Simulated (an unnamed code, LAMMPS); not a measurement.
# Settings and their price: amorphous 64SiO2-25Y2O3-11Al2O3 (mol %) (164 atoms)

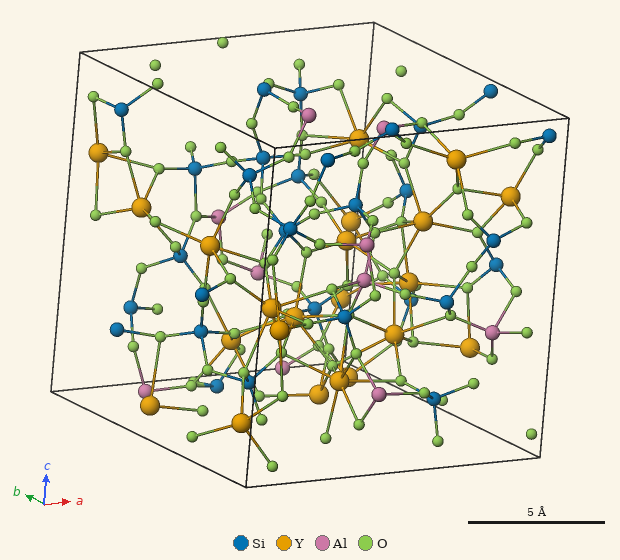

The cell (silicon blue, yttrium orange, aluminium pink, oxygen green). Bonds to atoms that aren't drawn are left out. Some periodic images of atoms are drawn too.

Density of this cell: 3.45 g/cm³. The cell holds 164 atoms: 28 Si, 22 Y, 10 Al and 104 O. Its edges and angles: a = 13.108 Å, b = 13.108 Å, c = 13.108 Å, α = 90.0°, β = 90.0°, γ = 90.0°. 164 atoms (28 Si, 22 Er, 10 Al, 104 O) placed at random at 4.5 g/cm³, melted at 5000 K for 10 ps at fixed volume with the Morse and Coulomb pair potential with partial charges (Pedone, Malavasi, Menziani, Cormack and Segre, J. Phys. Chem. B 110, 11780 (2006)). Quenched from 5000 K to 300 K at 30 K/ps and fixed volume, held 10 ps at zero pressure, then minimised at fixed cell. Then Er was replaced by Y and the cell scaled by 1.01 (the potential has no terms for the new elements, so the cell is a start for a DFT relaxation).

Geometry: as built.

Reference run: Kohn-Sham DFT, PBE, PAW (set soft_2), plane waves (unnamed code), cutoff 420 eV, Γ point, fixed occupations.

* r.m.s. force component: 0.743 eV/Å
* pressure: 1.887 GPa
* gap (highest filled to lowest empty level): 2.803 eV
* SCF cycles: 10
* time: 56 s on 4 threads of Intel Xeon Platinum 8488C (Sapphire Rapids), shared host

Variants, in no order:
A. functional r2SCAN (500 eV)
B. cutoff 200 eV
C. support functions medium
D. functional revPBE

**Question.** Rank the variants by how far their forces lie from the reference's, least first.

C, D, A, B.

```csv
variant,"Δ force, r.m.s. (meV/Å)",share of r.m.s. force (%)
C. support functions medium,0.653,0.0878
D. functional revPBE,39.3,5.29
A. functional r2SCAN (500 eV),152,20.4
B. cutoff 200 eV,389,52.3
```

[Logs are printed without paths, hosts, clocks, repeated set-up lines and the standing remarks that a program may print on its own settings, such as how far it seeks lower states.]

[Hosts, paths, dates, database ids (printed as entryN), source tags and the programs' standing remarks are cut or masked in the printed files.]
